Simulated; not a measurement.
# Valence band of MoS₂ at several photon energies

MoS₂ (space group P6₃/mmc, No. 194), a = 3.169 Å and c = 12.324 Å. Calculated with the PBEsol functional (a plane-wave cutoff of 420 eV and 12 × 12 × 4 k-points); the density of states was taken on 18 × 18 × 4 k-points. Each shell's density of states is weighted with its atomic cross section and its angular factor (linearly polarised light, analyser at 0°) and broadened (Gaussian of 0.3 eV, Lorentzian of 0.1 eV).

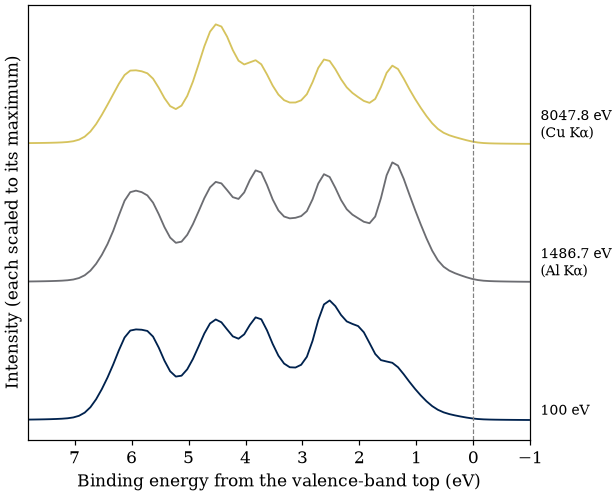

Shares of the plotted intensity:

```
    photon energy  S 3p (%)  Mo 4d (%)  S 3s (%)  Mo 5s (%)
           100 eV        94          1         5          0
1486.7 eV (Al Kα)        30         60         8          1
8047.8 eV (Cu Kα)        18         37        34          9
```

Mo 4d gives 1 % of the plotted intensity at 100 eV and 37 % at 8047.8 eV. Another strong line lies outside the plot: S 3s at 12.8 eV.

Kohn–Sham levels stand in for ionisation energies here, which is an approximation.

Cost of the run (SCF, fields at the nuclei and DOS, PBEsol, MoS2, 6 atoms, k-mesh 12×12×4, cutoff 420 eV, dense mesh 18×18×4): 6.8 s of wall time on 4 threads of Arm Neoverse V2, shared host.
